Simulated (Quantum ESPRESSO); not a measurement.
# XANES of Ge at the K edge

Ge in the hexagonal space group P6₃/mmc, a = 3.998 Å and c = 6.599 Å. The nearest neighbours of the Ge atom in question are four Ge at 2.45 to 2.47 Å. Quantum ESPRESSO's XSpectra gave the spectrum, with PBEsol and dipole transitions into the empty bands. One of the 12 atoms of the repeated cell carries a core hole, and the excited electron sits in the lowest empty state. The lines are broadened by a Lorentzian of 0.98 eV half width that widens to 1.75 eV at 25 eV.

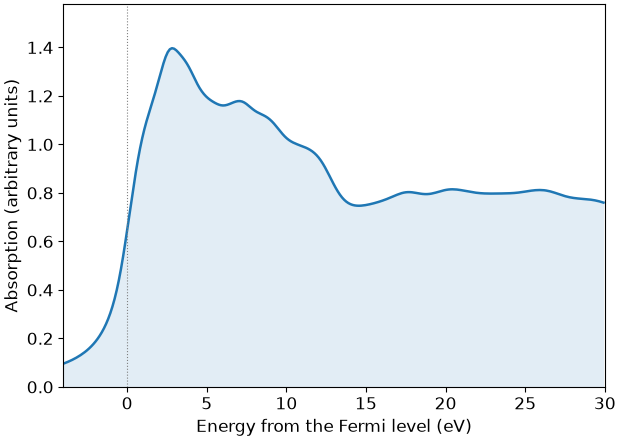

The dipole rule lets the 1s electron go into empty p states of the Ge atom alone. The strongest maximum lies 2.8 eV above the Fermi level; further maxima stand at 7.0 eV, 20.4 eV and 25.9 eV (84 %, 58 % and 58 % of its height). Half of the greatest height is reached at 0.1 eV. With holes 6.9 Å apart the shape may not be converged with the size of the cell. This is not the usual form of Ge, which has the space group Fd3̄m.

Unless a measurement is named, the values are calculated.

Measured cost of the runs behind these results (PBEsol, Ge, cutoff 40 Ry), all on 4 MPI ranks of Arm Neoverse V1, shared host:

| program | run | atoms | k-mesh | core hole | wall time |
| --- | --- | --- | --- | --- | --- |
| Quantum ESPRESSO's pw.x | SCF | 4 | 8×8×4 | – | 4.9 s |
| Quantum ESPRESSO's pw.x | SCF | 12 | 5×5×5 | XCH | 35 s |
| Quantum ESPRESSO's xspectra.x | absorption spectrum | 12 | 4×4×4 | XCH | 2 min |

Each time is that of one step. Some steps read the files of earlier runs, which need not all be listed here.

[This study's Quantum ESPRESSO runs used version 7.5.]
